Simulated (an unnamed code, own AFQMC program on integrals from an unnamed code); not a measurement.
# The carbon atom (triplet): quantum Monte Carlo beside coupled cluster, def2-SVP, part 2 of 2

unnamed code, Gaussian basis, and an in-house AFQMC program on its integrals; all values are calculated; def2-SVP, frozen cores. Earlier steps stand in the parts before.

### Step 11. Full CI (quintet)

in.yaml

```yaml
crystal:
  periodic: [false, false, false]
  atoms:
    - {symbol: C, position_ang: [0.000000, 0.000000, 0.000000]}
basis:
  gaussian: {orbitals: def2-SVP}
magnetization: {spin_polarized: false, initial_magnetization: 4}
correlation: {method: fci, electrons: outside_noble_gas}
```

On the command line:

```bash
$ dft run in.yaml --threads 1 --pin off --events-out ev --progress --plain --max-ram 15360MiB --backend cuda --devices 0, --max-vram 18GiB
```

The log of the run:

```text
Functional definition: HF
  name "HF"
  cite "Fock, Z. Phys. 61, 126 (1930) doi:10.1007/BF01340294"
  parent pbe
  exchange = exact_x
  correlation = 0
91 factors; integrals over basis functions are off by at most 5.3e-8 eV
mean field evaluation 1: about -1020.8304 eV, gradient 1.2e1 eV
mean field evaluation 2: about -1020.8304 eV, gradient 1.2e1 eV
mean field evaluation 4: about -1022.1113 eV, gradient 1.6e-1 eV
mean field evaluation 8: about -1022.1110 eV, gradient 7.1e-5 eV
mean field -1022.11098998 eV, -37.5618860699 hartree, gradient 1.5e-6 eV, S^2 6.000000; 0 other end points of the search recorded, 0 dependent functions left out
mean field evaluation 16: about -1022.1117 eV, gradient 2.9e-4 eV
1 core orbitals not correlated: weight in the atoms' cores, before any rotation towards them, 1.000 or more for the frozen orbitals, at most 0.000 for the correlated occupied ones
reference -1022.11098998 eV, -37.5618860699 hartree; 4, 0 occupied and 9, 13 virtual orbitals, 91 factors
state -1022.78255151 eV, -37.5865655012 hartree
Total energy: -1022.78255151 eV, -37.5865655012 hartree
```

Wall time 2.5 s (1 × NVIDIA H100 80GB HBM3 with 1 thread of AMD EPYC 7R13 (Zen 3), shared host).

From the report: 104 determinants, symmetry Au.

### Step 12. CCSDT(Q) on UHF

in.yaml

```yaml
crystal:
  periodic: [false, false, false]
  atoms:
    - {symbol: C, position_ang: [0.000000, 0.000000, 0.000000]}
basis:
  gaussian: {orbitals: def2-SVP}
magnetization: {spin_polarized: true, initial_magnetization: 2}
correlation: {method: ccsdt_q, electrons: outside_noble_gas}
```

The command is unchanged.

The log of the run, cut to the lines that bear on the results:

```text
Functional definition: HF
  name "HF"
  cite "Fock, Z. Phys. 61, 126 (1930) doi:10.1007/BF01340294"
  parent pbe
[...]
91 factors; integrals over basis functions are off by at most 5.3e-8 eV
[...]
mean field -1024.37889007 eV, -37.6452298613 hartree, gradient 1.4e-6 eV, S^2 2.006584; 4 other end points of the search recorded, 0 dependent functions left out
1 core orbitals not correlated: weight in the atoms' cores, before any rotation towards them, 1.000 or more for the frozen orbitals, at most 0.000 for the correlated occupied ones
reference -1024.37889007 eV, -37.6452298613 hartree; 3, 1 occupied and 10, 12 virtual orbitals, 91 factors
second order -1.36297658 eV of doubles, -0.00000000 eV of singles
cycle   1  -1.70499309 eV  change   -3.4e-1 eV  update   4.5e-2
[...]
cycle  11  -1.91821691 eV  change    3.1e-8 eV  update   2.5e-8
perturbative correction -0.00041717 eV, -0.0000153309 hartree
Total energy: -1026.29752416 eV, -37.7157383634 hartree
```

Run time: 4.6 s. Hardware: 1 × NVIDIA H100 80GB HBM3 with 1 thread of AMD EPYC 7R13 (Zen 3), shared host.

From the report: ⟨S²⟩ of the determinant 2.007 (pure triplet: 2.00); correlation -1.9186 eV; T1 0.007; largest double amplitude 0.13.

### Step 13. Phaseless AFQMC, CISD trial on UHF

It reads the integrals that the CCSD(T) run on this determinant wrote.

On the command line:

```bash
$ afqmc ham --method phaseless --trial cisd --walkers 4000 --populations 20 --least-time 60 --time-step 0.005 --steps-per-block 50 --equilibration-blocks 28 --max-blocks 4000 --target-error 7e-05 --factor-cut 1e-05 --start spin_pure --seed 9525 --release-times 0.24,0.5,1,1.5 --release-step 0.02 --release-every 3 --taylor-order 6
```

The log of the run:

```text
orbitals 13  electrons 3 1  factors 69 of 73
reference energy -37.64522985 Eh
CCSD correlation -0.06916582 Eh in 9 cycles, weight of the determinant in the CISD state 0.9577
energy of the start -37.714391 Eh
 block  time / (1/Eh)  mean weight  energy / Eh
     1     0.250  1.0000  -37.714491
     2     0.500  0.9999  -37.714763
     3     0.750  0.9999  -37.714998
     4     1.000  0.9999  -37.715185
     5     1.250  1.0000  -37.715350
     6     1.500  1.0001  -37.715497
     7     1.750  1.0001  -37.715531
     8     2.000  0.9999  -37.715799
     9     2.250  0.9998  -37.715745
    10     2.500  1.0001  -37.715747
    11     2.750  0.9999  -37.715639
    12     3.000  1.0000  -37.715721
    13     3.250  1.0000  -37.715638
    14     3.500  1.0000  -37.715683
    15     3.750  1.0001  -37.715627
    16     4.000  1.0000  -37.715640
    17     4.250  1.0000  -37.715670
    18     4.500  0.9999  -37.715624
    19     4.750  1.0002  -37.715668
    20     5.000  0.9999  -37.715706
    21     5.250  0.9999  -37.715836
    22     5.500  1.0000  -37.715843
    23     5.750  1.0001  -37.715702
    24     6.000  1.0002  -37.715659
    25     6.250  0.9999  -37.715569
    26     6.500  1.0000  -37.715606
    27     6.750  0.9999  -37.715685
    28     7.000  0.9998  -37.715680
    29     7.250  0.9999  -37.715686
    30     7.500  1.0000  -37.715701
    31     7.750  1.0000  -37.715651
    32     8.000  0.9999  -37.715481
    33     8.250  1.0000  -37.715508
    34     8.500  0.9998  -37.715583
    35     8.750  0.9998  -37.715630
    36     9.000  0.9999  -37.715526
    37     9.250  1.0000  -37.715468
    38     9.500  1.0001  -37.715562
    39     9.750  0.9998  -37.715532
    40    10.000  1.0000  -37.715577
    41    10.250  0.9999  -37.715670
    42    10.500  0.9999  -37.715570
    43    10.750  0.9999  -37.715482
    44    11.000  1.0001  -37.715715
    45    11.250  0.9998  -37.715766
    46    11.500  0.9998  -37.715576
    47    11.750  0.9997  -37.715559
    48    12.000  1.0001  -37.715649
    49    12.250  1.0000  -37.715618
    50    12.500  1.0002  -37.715679
    51    12.750  1.0000  -37.715687
    52    13.000  0.9999  -37.715657
    53    13.250  1.0000  -37.715659
    54    13.500  1.0002  -37.715689
    55    13.750  1.0000  -37.715900
    56    14.000  1.0002  -37.715793
    57    14.250  0.9999  -37.715795
    58    14.500  0.9998  -37.715834
    59    14.750  0.9999  -37.715688
    60    15.000  1.0000  -37.715655
    61    15.250  1.0001  -37.715675
    62    15.500  1.0003  -37.715613
    63    15.750  1.0001  -37.715615
    64    16.000  1.0000  -37.715663
    65    16.250  1.0002  -37.715509
    66    16.500  1.0001  -37.715423
    67    16.750  1.0004  -37.715563
    68    17.000  1.0001  -37.715645
    69    17.250  0.9999  -37.715828
    70    17.500  0.9999  -37.715751
    71    17.750  1.0003  -37.715537
    72    18.000  0.9999  -37.716768
    73    18.250  0.9997  -37.715562
    74    18.500  0.9999  -37.715577
    75    18.750  1.0000  -37.715550
    76    19.000  1.0000  -37.715701
    77    19.250  0.9999  -37.715727
    78    19.500  1.0000  -37.715592
error from the spread of 20 populations
released: time / (1/Eh)  energy / Eh  error  mean overlap
  0.24  -37.715657  0.000023  0.9989
  0.50  -37.715665  0.000023  0.9987
  1.00  -37.715678  0.000023  0.9966
  1.50  -37.715751  0.000012  0.9942
energy -37.715657 +/- 0.000032 Eh
```

Energy -1026.2953 ± 0.0009 eV. Caveats: constraint bias not in the error.

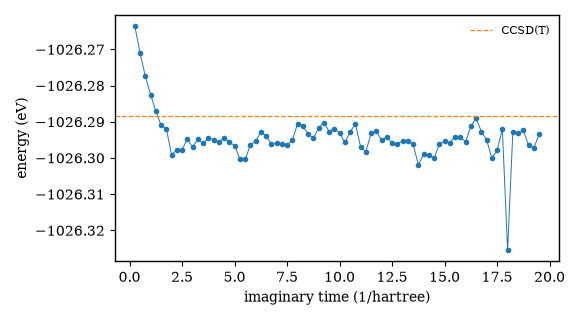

Block energies along the walk.

### Step 14. Phaseless AFQMC, single-determinant trial on UHF

It reads the integrals that the CCSD(T) run on this determinant wrote.

On the command line:

```bash
$ afqmc ham --method phaseless --trial hf --walkers 4000 --populations 20 --least-time 40 --time-step 0.005 --steps-per-block 20 --equilibration-blocks 112 --max-blocks 4000 --target-error 0.00036 --factor-cut 1e-05 --start spin_pure --seed 2970 --taylor-order 6
```

The log of the run:

```text
orbitals 13  electrons 3 1  factors 69 of 73
reference energy -37.64522985 Eh
CCSD correlation -0.06916582 Eh in 9 cycles, weight of the determinant in the CISD state 0.9577
energy of the start -37.645336 Eh
 block  time / (1/Eh)  mean weight  energy / Eh
     1     0.100  1.0001  -37.657962
     2     0.200  1.0004  -37.668125
     3     0.300  1.0005  -37.676561
     4     0.400  1.0004  -37.682520
     5     0.500  1.0001  -37.688037
     6     0.600  1.0004  -37.692214
     7     0.700  1.0003  -37.695651
     8     0.800  1.0003  -37.697763
     9     0.900  1.0000  -37.700289
    10     1.000  1.0001  -37.701339
    13     1.300  0.9999  -37.705580
    19     1.900  1.0001  -37.713042
    25     2.500  0.9999  -37.712638
    31     3.100  0.9998  -37.713724
    37     3.700  0.9999  -37.712324
    43     4.300  0.9999  -37.711909
    49     4.900  1.0000  -37.714886
    55     5.500  1.0000  -37.719047
    61     6.100  0.9999  -37.713541
    67     6.700  1.0000  -37.713050
    73     7.300  0.9997  -37.715464
    79     7.900  0.9999  -37.716497
    85     8.500  1.0002  -37.714190
    91     9.100  1.0002  -37.713319
    97     9.700  1.0001  -37.714092
   103    10.300  1.0001  -37.714343
   109    10.900  0.9999  -37.713021
   115    11.500  1.0001  -37.712951
   121    12.100  1.0001  -37.712613
   127    12.700  1.0001  -37.712534
   133    13.300  0.9999  -37.714612
   139    13.900  0.9998  -37.713042
   145    14.500  0.9998  -37.712248
   151    15.100  1.0001  -37.714017
   157    15.700  0.9998  -37.714059
   163    16.300  0.9999  -37.713026
   169    16.900  1.0001  -37.714569
   175    17.500  1.0000  -37.713292
   181    18.100  1.0001  -37.714735
   187    18.700  0.9999  -37.712346
   193    19.300  0.9999  -37.711113
   199    19.900  1.0002  -37.712621
   205    20.500  1.0002  -37.711732
   211    21.100  0.9998  -37.709957
   217    21.700  0.9994  -37.710007
   223    22.300  1.0003  -37.709040
   229    22.900  0.9998  -37.710548
   235    23.500  0.9999  -37.712393
   241    24.100  1.0000  -37.711170
   247    24.700  1.0001  -37.710203
   253    25.300  1.0001  -37.711214
   259    25.900  0.9998  -37.711406
   265    26.500  1.0000  -37.715014
   271    27.100  0.9999  -37.712173
error from the spread of 20 populations
energy -37.712092 +/- 0.000354 Eh
```

Energy -1026.1983 ± 0.0096 eV. Caveats: constraint bias not in the error.

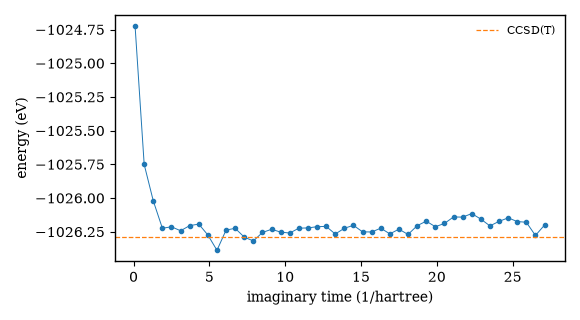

Block energies along the walk.

### Step 15. Free-projection AFQMC, CISD trial on UHF

It reads the integrals that the CCSD(T) run on this determinant wrote.

On the command line:

```bash
$ afqmc ham --method free --trial cisd --walkers 4000 --time-step 0.03 --max-blocks 4000 --target-error 0.00014 --factor-cut 1e-05 --seed 1537 --times 0,0.3,0.6,1.2,1.8,2.4,3.6,4.8,6 --taylor-order 8
```

The log of the run:

```text
orbitals 13  electrons 3 1  factors 69 of 73
reference energy -37.64522985 Eh
CCSD correlation -0.06916582 Eh in 9 cycles, weight of the determinant in the CISD state 0.9577
repeat  energy at the last time / Eh  error
    10  -37.715724  0.000021
    20  -37.715764  0.000027
    30  -37.715762  0.000019
time / (1/Eh)  energy / Eh  error  mean overlap
  0.00  -37.714403  0.000001  1.0442
  0.30  -37.715239  0.000005  1.0445
  0.60  -37.715538  0.000005  1.0441
  1.20  -37.715697  0.000006  1.0430
  1.80  -37.715735  0.000007  1.0428
  2.40  -37.715742  0.000007  1.0437
  3.60  -37.715746  0.000010  1.0456
  4.80  -37.715740  0.000010  1.0478
  6.00  -37.715760  0.000018  1.0504
energy -37.715760 +/- 0.000018 Eh
```

Hardware: 1 × NVIDIA H100 80GB HBM3 with 2 threads of AMD EPYC 7R13 (Zen 3), shared host.

Energy -1026.2981 ± 0.0005 eV. Caveats: remainder of the start not in the error.

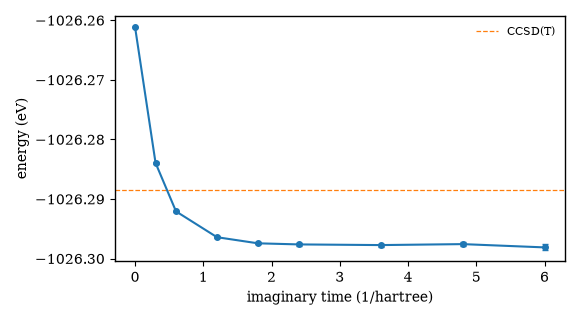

Energy against projection time, with error bars.

### Step 16. AFQMC on the ladder

The full CI on restricted orbitals is not used as the yardstick for these unrestricted rows.

On the UHF determinant, counted from CCSDT(Q) (a yardstick, not exact):

```csv
level,energy (eV),from CCSDT(Q) (kJ/mol),statistical error (kJ/mol)
HF,-1024.3789,+185.1,
MP2,-1025.7419,+53.6,
CCSD,-1026.2610,+3.5,
CCSD(T),-1026.2885,+0.9,
CCSDT(Q),-1026.2975,0.0,
"Phaseless AFQMC, CISD trial, step 0.005, 4000 walkers",-1026.2953,+0.2,0.1
"Phaseless AFQMC, single-determinant trial, step 0.005, 4000 walkers",-1026.1983,+9.6,0.9
"Free-projection AFQMC, CISD trial, step 0.03, 4000 walkers",-1026.2981,-0.1,0.0
```

The functionals' totals stand on their own zeros and serve differences with other points: PBE -1027.263 eV; r2SCAN -1028.247 eV; PBE0 -1027.520 eV; B3LYP -1028.973 eV; wB97M-V -1028.576 eV; B2PLYP -1027.935 eV.

### Step 17. Outcome

The summary covers parts 1 to 2.

```
                                                      quantity              value
                                  CCSD(T) on UHF from CCSDT(Q)        +0.9 kJ/mol
              Phaseless AFQMC, CISD trial on UHF from CCSDT(Q)  +0.2 ± 0.1 kJ/mol
Phaseless AFQMC, single-determinant trial on UHF from CCSDT(Q)  +9.6 ± 0.9 kJ/mol
        Free-projection AFQMC, CISD trial on UHF from CCSDT(Q)  -0.1 ± 0.0 kJ/mol
```

**Reading.** On UHF the phaseless walk with the CISD trial lies +0.2 kJ/mol from CCSDT(Q), within three error bars. A single-determinant trial moves the result by +9.4 kJ/mol. Free projection has no constraint; at the last time it gives -0.1 ± 0.0 kJ/mol, and from a start that isn't spin pure other spins can mix in. Error bars are statistical and leave out the constraint, the time step and what remains of the start.
